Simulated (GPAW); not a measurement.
# KF, KCl, KBr and KI side by side

KF, KCl, KBr and KI in one structure type (Fm3̄m), each computed with PBE in GPAW. They differ in one element alone, F, Cl, Br and I, which stand in one column of the periodic table. Each panel has its zero at its own valence-band top.

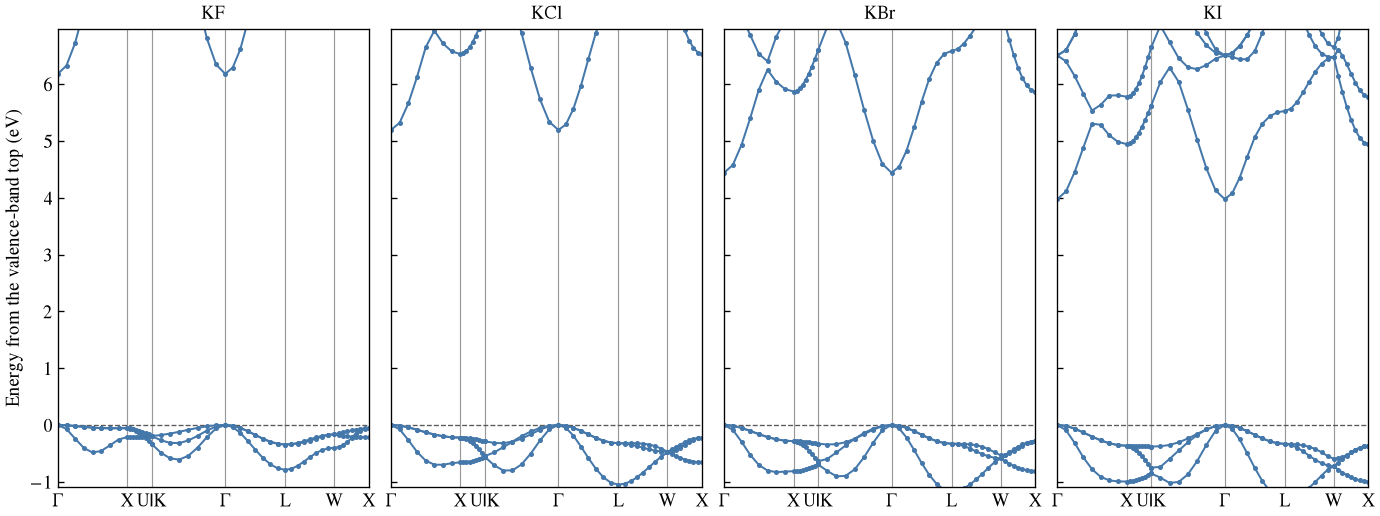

| compound | a (Å) | gap on the path (eV) | kind | valence top | conduction bottom |
| --- | --- | --- | --- | --- | --- |
| KF | 5.34 | 6.18 | direct | Γ | Γ |
| KCl | 6.29 | 5.19 | direct | Γ | Γ |
| KBr | 6.60 | 4.44 | direct | Γ | Γ |
| KI | 7.07 | 3.98 | direct | Γ | Γ |

From KF to KI the gap falls at each step, from 6.18 to 3.98 eV. All four gaps are direct on this path. Spin–orbit coupling is left out, which matters most for the heaviest of them.

Measured cost of this study's runs, whether or not they are used above (GPAW, PBE, 2 atoms), on shared hosts:

| run | formula | k-mesh | cutoff | hardware | wall time |
| --- | --- | --- | --- | --- | --- |
| SCF | KF | 8×8×8 | 600 eV | 4 MPI ranks of Intel Xeon Platinum 8488C (Sapphire Rapids) | 6.6 s |
| bands | KF | – | 600 eV | 4 MPI ranks of Intel Xeon Platinum 8488C (Sapphire Rapids) | 6.4 s |
| SCF | KCl | 6×6×6 | 450 eV | 4 MPI ranks of Intel Xeon Platinum 8259CL at 2.50GHz (Skylake/Cascade Lake) | 11 s |
| bands | KCl | – | 450 eV | 4 MPI ranks of Intel Xeon Platinum 8259CL at 2.50GHz (Skylake/Cascade Lake) | 14 s |
| SCF | KBr | 6×6×6 | 450 eV | 8 MPI ranks of Arm Neoverse V1 | 8.8 s |
| bands | KBr | – | 450 eV | 8 MPI ranks of Arm Neoverse V1 | 11 s |
| SCF | KI | 6×6×6 | 450 eV | 4 MPI ranks of Arm Neoverse V2 | 5.6 s |
| bands | KI | – | 450 eV | 4 MPI ranks of Arm Neoverse V2 | 8.6 s |

Each time is that of one step. Some steps read the files of earlier runs, which need not all be listed here.
